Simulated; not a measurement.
## InGa$_{3}$N$_{4}$: single-point calculation

System: InGa$_{3}$N$_{4}$ (8 atoms in the cell).
Method: DFT, PBE, plane waves, PAW, no spin polarisation.

The structure derives from a Materials Project entry. The geometry comes from this level: r2SCAN (a point of a series of volumes). It belongs to a series of runs on one base structure; here: volume +12%. Figures and captions count atoms from 1; the log counts them from 0 in places.

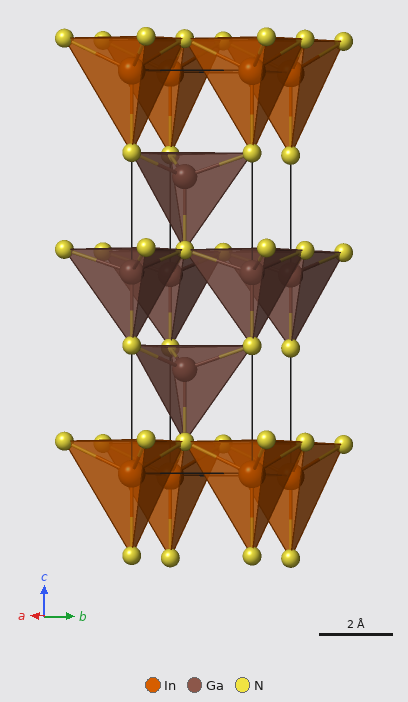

The structure as given in the input (polyhedral view of the cell of the calculation, seen at an oblique angle; polyhedra are completed across the faces of the cell). An atom can appear more than once, as a periodic image.

Input file
```yaml
crystal:
  lattice:
    - [3.3926873028, 0.0, 0.0]
    - [-1.6963436514, 2.9381533913, 0.0]
    - [0.0, 0.0, 11.1310913617]
  atoms:
    - { symbol: In, position: [0.0, 0.0, 0.9981804564] }
    - { symbol: Ga, position: [0.6666666667, 0.3333333333, 0.2594862823] }
    - { symbol: Ga, position: [0.6666666667, 0.3333333333, 0.7377125305] }
    - { symbol: Ga, position: [0.0, 0.0, 0.498460568] }
    - { symbol: "N", position: [0.6666666667, 0.3333333333, 0.0800956957] }
    - { symbol: "N", position: [0.6666666667, 0.3333333333, 0.5559758306] }
    - { symbol: "N", position: [0.0, 0.0, 0.3167795625] }
    - { symbol: "N", position: [0.0, 0.0, 0.7951100739] }
kpoints:
  mp_grid: { grid: [6, 6, 2] }
hamiltonian:
  xc: pbe
scf:
  occupations: { method: fermi_dirac, width: 0.02 }
  n_extra_bands: 6
output:
  forces: true
  stress: true
  eigenvalues: true
basis:
  ecutwfc: 260
```

Run on 2 threads of Arm Neoverse V1, 24 GiB of memory available, shared host.

Launched with:
```bash
dft run input.yaml --threads 2 --pin off --max-ram 3686MiB --backend cpu --events-out ev --progress --plain --runs-dir out
```

The program's output
```
Warning: basis.ecutwfc = 260 eV is below the records' recommended 420 eV, and the density's cutoff is lower with it unless basis.ecutrho_ratio is high enough to keep the records' density cutoff: compare with a run at a higher cutoff
scf.n_extra_bands = 6 over 36 filled bands (N_el = 72.0): the run solves 42 bands
Engine: dft, aarch64-unknown-linux-gnu
Pseudopotentials: kind: paw
Pseudopotential: In, paw, valence charge 13, recommended cutoff 420 eV (normal), In.paw
Pseudopotential: Ga, paw, valence charge 13, recommended cutoff 420 eV (normal), Ga.paw
Pseudopotential: N, paw, valence charge 5, recommended cutoff 420 eV (normal), N.paw
Functional definition: PBE
  parameter kappa = 0.804
  parameter beta = 0.06672455060314922
  exchange = pbe_x(kappa = kappa, mu = beta*pi^2/3)
  correlation = pbe_c(beta = beta)
Crystal: 8 atoms, lattice volume = 110.957 Å³
Basis set: ecut = 260 eV, 1091 PW (Γ), exchange–correlation on 36×36×120 points (8 copies of the dense FFT grid, shifted against one another)
Bands: 42, of which v1, the nominal top of the filled ones, is band 36 counted from 1 (35 counted from 0)
Symmetry: 6 space group operations
Space group: P3m1 (ITA 156), of the structure as read, at distance tolerance 4.8e-5 Å
k-points: 14 of 72 (time reversal used)
Non-local potential: In, projectors of the file, l = 0: 2, l = 1: 2, l = 2: 2, l = 3: 2
Non-local potential: Ga, projectors of the file, l = 0: 2, l = 1: 2, l = 2: 3, l = 3: 1
Non-local potential: N, projectors of the file, l = 0: 2, l = 1: 2, l = 2: 1
PAW form: soft (Blöchl's): semilocal exchange-correlation on the pseudo side does not see the compensation charge
PAW one-centre angular grid: In, 590 points (default); XC on 64 Gauss nodes
PAW one-centre angular grid: Ga, 590 points (default); XC on 64 Gauss nodes
PAW one-centre angular grid: N, 110 points (default); XC on 64 Gauss nodes
Initial density: superposition of atomic densities (neutral atoms: chi_scale 0, normalization atom), corrected by the library's trained network
Initial wavefunctions: pseudopotential atomic-orbital guess
Functional: x = pbe(κ = 0.804, μ = 0.2195149727645171), c = pbe(β = 0.06672455060314922)
SCF iter   1: F=—  HF=-18479.035195 eV  |F-HF|=—  |Δ(HF+E_count)|=         —  Δρ=2.26e-2  dr2=2.55e-1  ethr=1.77e-3  ⟨swp⟩=6.7  Hψ=2102  notcnv=0
preconditioner: auto → LDOS  [metal: Δε(μ)=0.045 eV  Ē_g=14.817 eV  σ=0.020 eV  W_gap=0.44  n_scr=38 (ndim 8)  ℏωp=29.9 eV  f_vac=0.020  D(μ)=0.89/eV (n_scr^D=4)  β→1.0]
SCF iter   2: F=—  HF=-18479.122612 eV  |F-HF|=—  |Δ(HF+E_count)|=   8.74e-2  Δρ=2.88e-2  dr2=5.67e-1  ethr=3.55e-4  ⟨swp⟩=3.0  Hψ=1317  notcnv=0  defer=23
preconditioner: auto → Resta (q_TF=auto, 2.539 Å⁻¹)  ε∞=4.7  [insulator: Δε(μ)=0.149 eV  Ē_g=15.559 eV  σ=0.020 eV  W_gap=0.94  n_scr=38 (ndim 8)  ℏωp=29.9 eV  f_vac=0.019  D(μ)=0.12/eV (n_scr^D=0)  ε∞_Penn≈4.7  β→0.5]
SCF iter   3: F=—  HF=-18478.749625 eV  |F-HF|=—  |Δ(HF+E_count)|=   3.73e-1  Δρ=5.76e-3  dr2=1.79e-2  ethr=3.55e-4  ⟨swp⟩=2.3  Hψ=1134  notcnv=0  defer=23
SCF iter   4: F=—  HF=-18478.746747 eV  |F-HF|=—  |Δ(HF+E_count)|=   2.88e-3  Δρ=1.77e-3  dr2=5.28e-3  ethr=2.49e-5  ⟨swp⟩=2.1  Hψ=802  notcnv=0  defer=23
SCF iter   5: F=—  HF=-18478.746001 eV  |F-HF|=—  |Δ(HF+E_count)|=   7.46e-4  Δρ=4.03e-4  dr2=1.94e-4  ethr=7.33e-6  ⟨swp⟩=2.0  Hψ=791  notcnv=0  defer=23
SCF iter   6: F=—  HF=-18478.746088 eV  |F-HF|=—  |Δ(HF+E_count)|=   8.71e-5  Δρ=1.28e-4  dr2=2.00e-5  ethr=2.70e-7  ⟨swp⟩=2.0  Hψ=1060  notcnv=0  defer=23
SCF iter   7: F=—  HF=-18478.745982 eV  |F-HF|=—  |Δ(HF+E_count)|=   1.06e-4  Δρ=4.99e-5  dr2=3.07e-6  ethr=2.78e-8  ⟨swp⟩=2.0  Hψ=1075  notcnv=0  defer=23
SCF iter   8: F=—  HF=-18478.745982 eV  |F-HF|=—  |Δ(HF+E_count)|=   4.28e-8  Δρ=1.80e-5  dr2=4.99e-7  ethr=4.27e-9  ⟨swp⟩=2.0  Hψ=1041  notcnv=0  defer=23
SCF iter   9: F=-18478.745983 eV  HF=-18478.745983 eV  |F-HF|=4.57e-9  |Δ(HF+E_count)|=   3.94e-7  Δρ=7.29e-6  dr2=6.21e-8  ethr=1.39e-10  ⟨swp⟩=9.4  Hψ=2156  notcnv=0
SCF 1 converged in 9 iterations: F = -18478.745983 eV  dr2 = 6.21e-8
  greatest PAW one-centre occupation: 0.999 electrons in one spin orbital (limit 2), on the In atom at site 0 (counted from 0), in its partial waves of l = 2
```

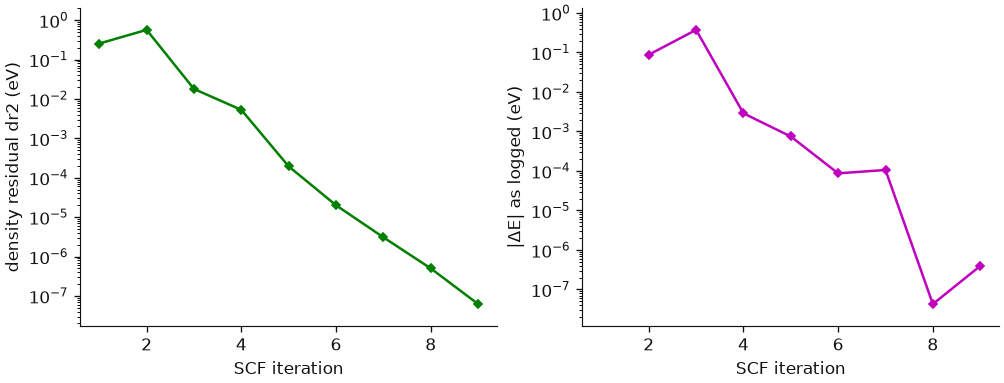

Convergence of the self-consistent field: density residual dr2 and size of the energy change against the SCF iteration. The residual comes down, with one marked jump up, by a factor of about 2, at step 2.

```
SCF converged after 9 iterations
Free energy (F): -18478.745983 eV
Harris-Foulkes:  -18478.745983 eV  (|F-HF|=4.57e-9)
Internal energy: -18478.745481 eV  (E = F + TS)
E sigma→0 (E₀):  -18478.745732 eV
Entropy (-TS):   -0.000501 eV (-0.063 meV/atom)
Fermi energy:    8.382015 eV
--- Per-component energies (eV) ---
  E_band       = -145.226160
  E_kinetic    = 1113.668120
  E_local      = -7576.502190  (includes V_loc(G=0)·N_el)
  E_nonlocal   = 1856.106691
  E_hartree    = 3373.131187
  E_xc         = -658.634346
  E_vxc        = -573.652570  (∫ρ·V_xc dr)
  E_paw        = -10675.060537  (= ΣΔE_a)
  E_vpaw       = -1711.051793  (= ΣTr[D̂ρ^β])
  E_aug_tail   = -0.057956  (compensation charges beyond the density's cutoff)
  E_ewald      = -5911.396449
  E_smearing   = -0.000501  (= −TS)
  E_closure    = 0.000000  (closes the sum)
  Σ components = -18478.745983   (vs F -18478.745983, Δ=0.00e0)
--- Forces (eV/Å), atoms counted from 1 ---
  atom   1  In     0.00000000    -0.00000000     0.39992865
  atom   2  Ga    -0.00000000     0.00000000    -0.00148560
  atom   3  Ga    -0.00000000     0.00000000    -0.08974152
  atom   4  Ga     0.00000000    -0.00000000    -0.04730116
  atom   5  N      0.00000000     0.00000000    -0.56600988
  atom   6  N     -0.00000000     0.00000000     0.05275433
  atom   7  N      0.00000000    -0.00000000     0.03571935
  atom   8  N      0.00000000    -0.00000000     0.21614441
  max |Σ_I F_I| component: 8.58e-6 eV/Å
--- Stress (GPa, compression-positive) ---
      -10.574630      -0.000000       0.000000
       -0.000000     -10.574630      -0.000000
        0.000000      -0.000000     -10.648639
  P = ⅓ Tr σ = -10.5993 GPa (-105.993 kbar)
--- Band table (eV; the first three rows and the last of 14) ---
  k-point 0: bands = ["-6.9422", "-6.8407", "-6.7945", "-6.6120", "-6.2410", "-6.2410", "-6.1639", "-6.1639", "-6.0823", "-6.0823", "-6.0617", "-6.0617", "-6.0029", "-5.9820", "-5.9820", "-5.9026", "-5.9026", "-5.3488", "-5.2448", "-5.2448", "-5.0903", "-4.9240", "-4.9240", "-4.0005", "1.9499", "4.2372", "4.5127", "7.0321", "7.0321", "7.4122", "7.4122", "7.6791", "7.6791", "7.9115", "8.3125", "8.3125", "8.4220", "10.8444", "11.0648", "11.3277", "14.7132", "16.1215"]
  k-point 1: bands = ["-6.9419", "-6.8318", "-6.7909", "-6.6069", "-6.2287", "-6.2287", "-6.1588", "-6.1588", "-6.0798", "-6.0798", "-6.0489", "-6.0489", "-5.9688", "-5.9688", "-5.9338", "-5.8936", "-5.8936", "-5.6436", "-5.2334", "-5.2334", "-4.9178", "-4.9178", "-4.5853", "-4.2785", "2.6468", "2.7435", "6.1865", "6.4179", "7.0738", "7.0738", "7.3535", "7.3535", "7.7466", "7.7466", "8.3122", "8.3122", "9.6589", "10.0748", "11.0392", "11.4973", "14.8581", "16.3195"]
  k-point 2: bands = ["-6.9222", "-6.8184", "-6.7948", "-6.6344", "-6.2040", "-6.1944", "-6.1415", "-6.1150", "-6.0877", "-6.0650", "-6.0394", "-6.0119", "-5.9624", "-5.9466", "-5.8973", "-5.8960", "-5.8778", "-5.3375", "-5.1628", "-5.0223", "-4.9626", "-4.9236", "-4.7672", "-3.7846", "2.2600", "4.0322", "4.3401", "5.6225", "6.1792", "6.5178", "6.6584", "7.0524", "7.1144", "7.4220", "7.7750", "8.1046", "10.0769", "11.7766", "12.0342", "12.3666", "14.8653", "15.1380"]
  k-point 13: bands = ["-6.9053", "-6.8553", "-6.8059", "-6.7387", "-6.1738", "-6.1237", "-6.1068", "-6.1036", "-6.0606", "-6.0124", "-6.0104", "-5.9967", "-5.9467", "-5.9136", "-5.9009", "-5.7883", "-5.1654", "-5.1100", "-5.0021", "-4.9732", "-3.9780", "-3.8713", "-3.7479", "-2.8239", "2.6072", "2.6975", "2.8196", "3.6478", "3.8272", "4.1793", "5.4000", "5.7495", "6.0389", "6.2891", "6.3069", "6.3985", "13.1329", "13.3616", "13.7537", "14.0135", "14.1493", "14.2790"]
```

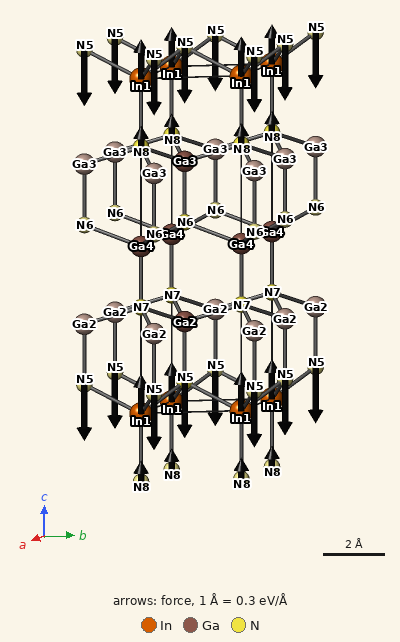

Forces on the atoms as black arrows (ball-and-stick view of the cell of the calculation, seen slightly off an axis; neighbours outside the cell are drawn fainter; atoms are numbered from 1 in the order of the input); the smallest are left out. The largest act on N5 (0.57 eV/Å); In1 (0.40 eV/Å); N8 (0.22 eV/Å). The geometry is not a stationary point of this energy.

Key numbers

- outcome: converged
- space group (tolerance 0.01 Å): P3m1 (156)
- electrons treated: 72
- free energy: −18478.7460 eV
- Fermi energy: 8.382 eV
- band gap: 0.11 eV
- pressure: −10.60 GPa
- largest force (length of the vector): 0.566 eV/Å
- wall time: 2 s (CPU time 3.8 s)
- peak memory: 0.31 GiB

Warnings of the run: the cutoff is below the recommended one.
